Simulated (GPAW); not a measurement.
# The Al K edge of Al₂Pt

Al₂Pt in the cubic space group Fm3̄m, a = 5.910 Å. The nearest neighbours of the Al atom in question are four Pt at 2.56 Å and six Al at 2.96 Å. The Al K edge was computed with LDA in GPAW, from dipole transitions into the empty bands. One of the 12 atoms of the repeated cell carries a core hole, and the excited electron sits in the lowest empty state. The lines are broadened by a Gaussian of 0.9 eV full width that widens to 3.5 eV at 25 eV.

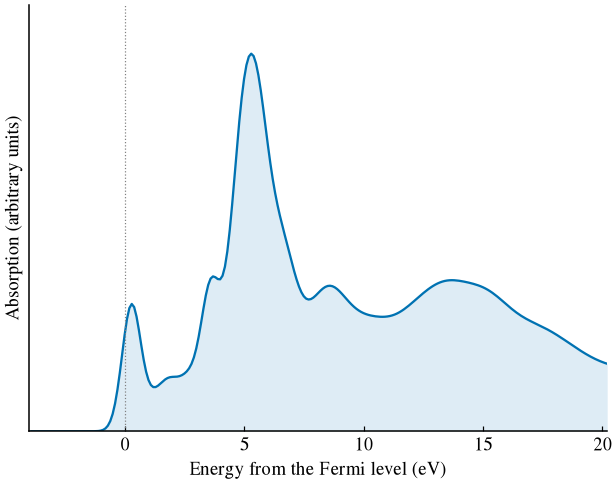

Since the electron starts in a 1s level, only empty states of p character at the Al atom show. The curve peaks 5.3 eV above the Fermi level, with others at 0.3 eV, 8.6 eV and 13.7 eV. Only 5.9 Å part a hole from its images, so a larger cell could change the shape somewhat. Part of the fall towards the end of the range may be lost weight, since the method's partial waves grow incomplete there.

What the underlying runs cost (GPAW, LDA, Al2Pt, cutoff 430 eV), all on 4 MPI ranks of AMD EPYC 9R14 (Zen 4), shared host:

| run | atoms | k-mesh | spectrum's k-mesh | empty bands | core hole | wall time |
| --- | --- | --- | --- | --- | --- | --- |
| SCF | 3 | 7×7×7 | – | – | – | 4 s |
| core-level spectrum | 12 | 4×4×4 | 5×5×5 | 146 | XCH | 53 s |
